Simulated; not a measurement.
**CH9GeNSi: single points with varied inputs**

How do the results and run time of CH9GeNSi respond when the settings are drawn wide?

Method: the settings change from run to run; program: unnamed code, Gaussian basis.

**1. The geometry**

The structure was relaxed beforehand with PBE0-D4 in a triple-zeta def2 set.

13 atoms, charge 0, spin multiplicity 1.

Atoms are counted from 1 here; the program's logs count them from 0.

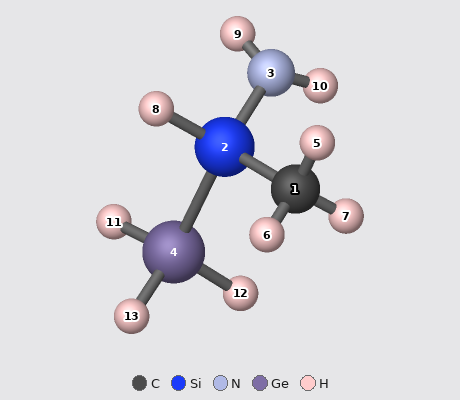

The structure; carbon dark grey, silicon blue, nitrogen light blue, germanium purple, hydrogen pink; atoms are numbered from 1 in the order of the file.

**2. RPA/def2-TZVP**

Options: finite nuclei, relativity set to none, correlated electrons set to all.

in.yaml reads:

```yaml
crystal:
  periodic: [false, false, false]
  atoms:
    - {symbol: C, position_ang: [-1.237426, 1.303147, -0.247363]}
    - {symbol: Si, position_ang: [-0.477558, -0.399455, -0.150709]}
    - {symbol: N, position_ang: [-0.026275, -0.911182, -1.737928]}
    - {symbol: Ge, position_ang: [1.329088, -0.348635, 1.420253]}
    - {symbol: H, position_ang: [-2.100074, 1.298674, -0.917679]}
    - {symbol: H, position_ang: [-1.564139, 1.637816, 0.740249]}
    - {symbol: H, position_ang: [-0.515257, 2.032970, -0.622946]}
    - {symbol: H, position_ang: [-1.466043, -1.401243, 0.338447]}
    - {symbol: H, position_ang: [0.140765, -1.891801, -1.901235]}
    - {symbol: H, position_ang: [0.626754, -0.354830, -2.268044]}
    - {symbol: H, position_ang: [1.999925, -1.729638, 1.564635]}
    - {symbol: H, position_ang: [2.428121, 0.637010, 0.967557]}
    - {symbol: H, position_ang: [0.882520, 0.092367, 2.829562]}
basis:
  gaussian: {orbitals: def2-TZVP, nuclear_model: gaussian}
hamiltonian: {xc: {name: HSE06}, pseudopotentials: {relativity: none}}
correlation: {method: rpa, electrons: all}
```

Command:

```
dft run in.yaml --threads 4 --pin off --events-out ev --progress --plain --max-ram 10444MiB
```

What it wrote:

```text
Functional definition: HSE06
  name "HSE06"
  cite "Heyd, Scuseria & Ernzerhof, J. Chem. Phys. 118, 8207 (2003) doi:10.1063/1.1564060"
  cite "Krukau, Vydrov, Izmaylov & Scuseria, J. Chem. Phys. 125, 224106 (2006) doi:10.1063/1.2404663"
  cite "Heyd & Scuseria, J. Chem. Phys. 120, 7274 (2004) doi:10.1063/1.1668634"
  cite "Ernzerhof & Perdew, J. Chem. Phys. 109, 3313 (1998) doi:10.1063/1.476928"
  cite "Perdew, Burke & Ernzerhof, Phys. Rev. Lett. 77, 3865 (1996) doi:10.1103/PhysRevLett.77.3865"
  parent pbe
  parameter a = 0.25
  parameter omega = 0.11/bohr
  # The whole range is PBE's own exchange, as in plane waves. The composition of these papers is wPBEh.
  exchange = pbe_x - a*pbe_x_sr(omega) + a*exact_x_sr(omega)
  correlation = pbe_c
1382 factors; integrals over basis functions are off by at most 1.3e-3 eV
108 factors; integrals over basis functions are off by at most 4.0e-7 eV
mean field evaluation 1: about -67046.3143 eV, gradient 7.6e1 eV
mean field evaluation 2: about -67046.4565 eV, gradient 7.6e1 eV
mean field evaluation 4: about -67057.1228 eV, gradient 1.6e1 eV
mean field evaluation 8: about -67057.7955 eV, gradient 1.4e0 eV
mean field evaluation 16: about -67057.8013 eV, gradient 3.4e-4 eV
mean field -67057.80132299 eV, -2464.3287452095 hartree, gradient 2.4e-6 eV, S^2 0.000000; 0 other end points of the search recorded, 0 dependent functions left out
reference -66991.68604117 eV, -2461.8990534174 hartree; 34, 34 occupied and 167, 167 virtual orbitals, 1382 factors
Total energy: -67034.08259755 eV, -2463.4570981269 hartree
```

Wall time 5.5 s (4 threads of AMD EPYC 7B13, shared host); peak memory 0.58 GiB.

**3. PBE0/def2-SVPD**

This run has density fitting with cc-pVTZ-jkfit, high accuracy.

Edit in.yaml of step 2 so:

```diff
@@ -17,4 +17,4 @@
 basis:
-  gaussian: {orbitals: def2-TZVP, nuclear_model: gaussian}
-hamiltonian: {xc: {name: HSE06}, pseudopotentials: {relativity: none}}
-correlation: {method: rpa, electrons: all}
+  gaussian: {orbitals: def2-SVPD, fitting: {mean_field: cc-pVTZ-jkfit}}
+hamiltonian: {xc: {name: PBE0}}
+accuracy: high
```

The command is unchanged.

What it wrote:

```text
Functional definition: PBE0
  name "PBE0"
  cite "Adamo & Barone, J. Chem. Phys. 110, 6158 (1999) doi:10.1063/1.478522"
  cite "Perdew, Burke & Ernzerhof, Phys. Rev. Lett. 77, 3865 (1996) doi:10.1103/PhysRevLett.77.3865"
  parent pbe
  parameter a = 0.25
  parameter kappa = 0.804
  parameter beta = 0.06672455060314922
  exchange = (1 - a)*pbe_x(kappa = kappa, mu = beta*pi^2/3) + a*exact_x
  correlation = pbe_c(beta = beta)
756 factors; integrals over basis functions are off by at most 1.3e-1 eV
mean field evaluation 1: about -67037.6745 eV, gradient 6.2e1 eV
mean field evaluation 2: about -67029.5210 eV, gradient 8.3e1 eV
mean field evaluation 4: about -67045.7301 eV, gradient 4.1e0 eV
mean field evaluation 8: about -67045.7671 eV, gradient 5.3e-2 eV
mean field evaluation 16: about -67045.7671 eV, gradient 1.9e-6 eV
mean field -67045.76708879 eV, -2463.8864952598 hartree, gradient 5.6e-8 eV, S^2 0.000000; 0 other end points of the search recorded, 0 dependent functions left out
reference -67045.76709295 eV, -2463.8864954127 hartree; 34, 34 occupied and 140, 140 virtual orbitals, 756 factors
Total energy: -67045.76709295 eV, -2463.8864954127 hartree
```

It took 3.3 s on 4 threads of AMD EPYC 7B13, shared host; peak memory 0.41 GiB.

**4. wB97X/cc-pVTZ**

Edit in.yaml of step 3 so:

```diff
@@ -17,4 +17,4 @@
 basis:
-  gaussian: {orbitals: def2-SVPD, fitting: {mean_field: cc-pVTZ-jkfit}}
-hamiltonian: {xc: {name: PBE0}}
-accuracy: high
+  gaussian: {orbitals: cc-pVTZ}
+hamiltonian: {xc: {name: wB97X}}
+output: {forces: true}
```

Same command.

What it wrote, shortened:

```text
Functional definition: wB97X
  name "wB97X"
  cite "Chai & Head-Gordon, J. Chem. Phys. 128, 084106 (2008) doi:10.1063/1.2834918"
  cite "Becke, J. Chem. Phys. 107, 8554 (1997) doi:10.1063/1.475007"
[...]
  # The coefficients of nought are those of the uniform gas.
[...]
      + exact_x_lr(omega)
[...]
      + integral(e_c_pw_opposite_spin*poly(b97_u_opposite, 1, cos1, cos2, cos3, cos4))
1570 factors; their error is unknown
378 factors; integrals over basis functions are off by at most 8.1e-6 eV
[...]
mean field -67073.54775452 eV, -2464.9074158951 hartree, gradient 3.1e-5 eV, S^2 0.000000; 0 other end points of the search recorded, 0 dependent functions left out
[...]
reference -67073.54771272 eV, -2464.9074143587 hartree; 34, 34 occupied and 229, 229 virtual orbitals, 1570 factors
Total energy: -67073.54771272 eV, -2464.9074143587 hartree
[...]
Atom 3 at     1.329088    -0.348635     1.420253 Å, force     0.106914    -0.000261     0.081676 eV/Å
Atom 4 at    -2.100074     1.298674    -0.917679 Å, force     0.054861     0.014804     0.046997 eV/Å
Atom 5 at    -1.564139     1.637816     0.740249 Å, force     0.009130    -0.003966    -0.061259 eV/Å
Atom 6 at    -0.515257     2.032970    -0.622946 Å, force    -0.045951    -0.036184     0.019030 eV/Å
Atom 7 at    -1.466043    -1.401243     0.338447 Å, force     0.002481     0.009492     0.004969 eV/Å
Atom 8 at     0.140765    -1.891801    -1.901235 Å, force    -0.008425     0.071624    -0.003255 eV/Å
Atom 9 at     0.626754    -0.354830    -2.268044 Å, force    -0.043278    -0.046975     0.026718 eV/Å
Atom 10 at     1.999925    -1.729638     1.564635 Å, force    -0.043538     0.085385    -0.010991 eV/Å
Atom 11 at     2.428121     0.637010     0.967557 Å, force    -0.067638    -0.059335     0.025721 eV/Å
Atom 12 at     0.882520     0.092367     2.829562 Å, force     0.023919    -0.029462    -0.095897 eV/Å
Dipole moment:     0.006589     0.026241    -0.263533 e Å
```

It took 10 s on 4 threads of AMD EPYC 7B13, shared host; peak memory 1.1 GiB.

Largest force 0.239 eV/Å, dipole 1.27 D.

**5. wB97/6-31G**

This run has multiplicity 3, a grid of angular degree 47.

Edit in.yaml of step 4 so:

```diff
@@ -17,4 +17,5 @@
 basis:
-  gaussian: {orbitals: cc-pVTZ}
-hamiltonian: {xc: {name: wB97X}}
+  gaussian: {orbitals: 6-31G, final_grid: {core_spheres: 20, valence_spheres: 16, degree: 47}}
+magnetization: {spin_polarized: true, initial_magnetization: 2}
+hamiltonian: {xc: {name: wB97}}
 output: {forces: true}
```

The command is unchanged.

What it wrote, shortened:

```text
Functional definition: wB97
  name "wB97"
  cite "Chai & Head-Gordon, J. Chem. Phys. 128, 084106 (2008) doi:10.1063/1.2834918"
  cite "Becke, J. Chem. Phys. 107, 8554 (1997) doi:10.1063/1.475007"
[...]
  # The coefficients of nought are those of the uniform gas.
[...]
      + integral(e_c_pw_opposite_spin*poly(b97_u_opposite, 1, cos1, cos2, cos3, cos4))
937 factors; integrals over basis functions are off by at most 4.1e-4 eV
385 factors; integrals over basis functions are off by at most 1.2e-5 eV
[...]
mean field -67055.33213296 eV, -2464.2380041496 hartree, gradient 1.6e-5 eV, S^2 2.011405; 6 other end points of the search recorded, 0 dependent functions left out
[...]
reference -67055.33212704 eV, -2464.2380039321 hartree; 35, 33 occupied and 43, 45 virtual orbitals, 937 factors
Total energy: -67055.33212704 eV, -2464.2380039321 hartree
[...]
Atom 3 at     1.329088    -0.348635     1.420253 Å, force     0.542939    -0.211091     0.037954 eV/Å
Atom 4 at    -2.100074     1.298674    -0.917679 Å, force    -0.092562    -0.003939    -0.048117 eV/Å
Atom 5 at    -1.564139     1.637816     0.740249 Å, force    -0.073963    -0.028387    -0.021452 eV/Å
Atom 6 at    -0.515257     2.032970    -0.622946 Å, force    -0.033077     0.181359    -0.060238 eV/Å
Atom 7 at    -1.466043    -1.401243     0.338447 Å, force    -0.012166    -0.302594     0.033202 eV/Å
Atom 8 at     0.140765    -1.891801    -1.901235 Å, force    -0.210824    -1.322189    -0.292203 eV/Å
Atom 9 at     0.626754    -0.354830    -2.268044 Å, force     0.479425     0.981514    -1.002553 eV/Å
Atom 10 at     1.999925    -1.729638     1.564635 Å, force    -0.256836     0.044526    -0.033529 eV/Å
Atom 11 at     2.428121     0.637010     0.967557 Å, force    -0.266528     0.055505    -0.062403 eV/Å
Atom 12 at     0.882520     0.092367     2.829562 Å, force     0.031131     0.208532     0.651928 eV/Å
Dipole moment:     0.038137     0.052101    -0.484617 e Å
```

Run time: 5.5 s. Hardware: 4 threads of AMD EPYC 7B13, shared host; peak memory 0.3 GiB.

Largest force 3.437 eV/Å, dipole 2.35 D, ⟨S²⟩ 2.011.

**6. r2SCAN50/aug-cc-pVTZ**

Set apart from the defaults: charge -1, multiplicity 2, density fitting with cc-pVTZ-jkfit, D3(BJ) dispersion.

Edit in.yaml of step 5 so:

```diff
@@ -17,5 +17,6 @@
 basis:
-  gaussian: {orbitals: 6-31G, final_grid: {core_spheres: 20, valence_spheres: 16, degree: 47}}
-magnetization: {spin_polarized: true, initial_magnetization: 2}
-hamiltonian: {xc: {name: wB97}}
+  gaussian: {orbitals: aug-cc-pVTZ, fitting: {mean_field: cc-pVTZ-jkfit}}
+total_charge: -1
+magnetization: {spin_polarized: true, initial_magnetization: 1}
+hamiltonian: {xc: {name: r2SCAN50}, dispersion: d3bj}
 output: {forces: true}
```

Launched as before.

What it wrote, shortened:

```text
Warning: the engine holds no damping parameters fitted to this dispersion correction and functional, so the run takes those fitted to r2scan50 beside the three-body term, which d3bj leaves out (hamiltonian.dispersion, under Limitations)
Functional definition: r2SCAN50
  name "r2SCAN50"
  cite "Bursch, Neugebauer, Ehlert & Grimme, J. Chem. Phys. 156, 134105 (2022) doi:10.1063/5.0086040"
  cite "Furness, Kaplan, Ning, Perdew & Sun, J. Phys. Chem. Lett. 11, 8208 (2020) doi:10.1021/acs.jpclett.0c02405"
  cite "Furness, Kaplan, Ning, Perdew & Sun, J. Phys. Chem. Lett. 11, 9248 (2020) doi:10.1021/acs.jpclett.0c03077"
  parent r2scan
[...]
756 factors; integrals over basis functions are off by at most 7.3e-1 eV
[...]
mean field -67068.80246339 eV, -2464.7330296626 hartree, gradient 4.9e-7 eV, S^2 0.750084; 10 other end points of the search recorded, 0 dependent functions left out
[...]
Atom 2 at    -0.026275    -0.911182    -1.737928 Å, force     0.065081    -0.032574     0.325838 eV/Å
Atom 3 at     1.329088    -0.348635     1.420253 Å, force     0.184625     0.044469    -0.095588 eV/Å
Atom 4 at    -2.100074     1.298674    -0.917679 Å, force     0.275776    -0.002884     0.161189 eV/Å
Atom 5 at    -1.564139     1.637816     0.740249 Å, force     0.069643    -0.078364    -0.238050 eV/Å
Atom 6 at    -0.515257     2.032970    -0.622946 Å, force    -0.217109    -0.268866     0.080981 eV/Å
Atom 7 at    -1.466043    -1.401243     0.338447 Å, force     0.070019     0.130120     0.050607 eV/Å
Atom 8 at     0.140765    -1.891801    -1.901235 Å, force    -0.001770     0.383277     0.013961 eV/Å
Atom 9 at     0.626754    -0.354830    -2.268044 Å, force    -0.207855    -0.214673     0.125083 eV/Å
Atom 10 at     1.999925    -1.729638     1.564635 Å, force    -0.103890     0.185855     0.021065 eV/Å
Atom 11 at     2.428121     0.637010     0.967557 Å, force    -0.204572    -0.174601     0.129309 eV/Å
Atom 12 at     0.882520     0.092367     2.829562 Å, force     0.031784    -0.038331    -0.067806 eV/Å
Dipole moment:    -0.922693    -0.080544     2.829468 e Å
```

Run time: 2.5 min. Hardware: 4 threads of AMD EPYC 7B13, shared host; peak memory 2.1 GiB.

Largest force 0.655 eV/Å, ⟨S²⟩ 0.750.

[end of part 1 of 2]
